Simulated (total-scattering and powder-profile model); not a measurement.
# Lines and peaks in the powder pattern of Na₂RuO₃

Na₂RuO₃ in the monoclinic space group C2/c, a = 5.414 Å, b = 9.366 Å, c = 10.848 Å and β = 99.6°. The scan is simulated, not measured: kinematic lines for Mo Kα₁ and Kα₂ radiation, an instrument's peak width, crystallites of 60 nm, a background and counting noise; each point is the mean of two steps.

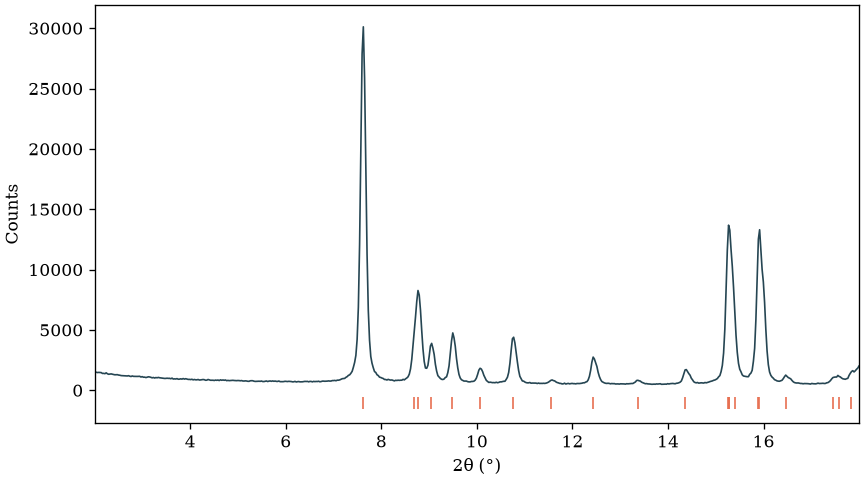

The ticks mark the lines that reach 0.4 % of the strongest. Of the 14 that reach 3 % of the strongest, ten form maxima of their own and four merge with neighbours. The highest peak, at 7.62°, is (002) with d = 5.348 Å. Kα₂ sets a second peak of half the height beside each line, 0.10° higher for (131) at 15.9°, where a line is 0.11° wide.
